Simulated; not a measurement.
# Which axis? Three views of MnH₂O₂

Pyrochroite (MnH₂O₂), trigonal, space group P3̄m1 (No. 164); a = 3.249 Å and c = 4.432 Å. Cell and atoms were relaxed with LDA.

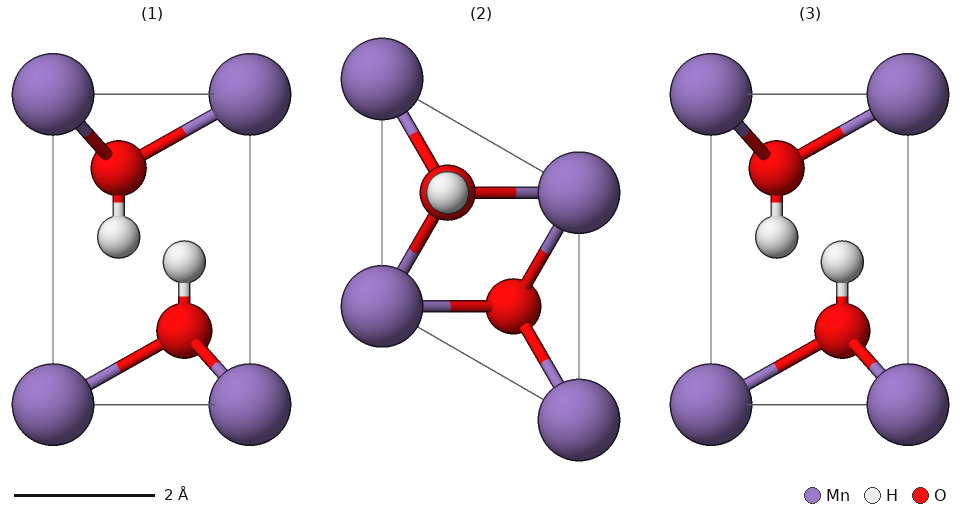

## Read from the plot

1. Which panel looks down c?

## Answers

1. Panel (2). Down c the outline of a hexagonal cell is a rhombus with angles of 60° and 120°, 3.25 Å on a side. The other two show rectangles of 2.81 by 4.43 Å, since a and b make an angle of 120° and so one of them is seen foreshortened.

Atoms that lie behind one another merge in such a view: the 12 balls drawn show at 8 places down a, 8 places down b and 6 places down c.

Cost of the run (cell relaxation, LDA, spin-polarised, MnH2O2, 5 atoms, k-mesh 9×9×6, cutoff 420 eV): 9.8 s of wall time on 8 threads of Arm Neoverse V2, shared host.
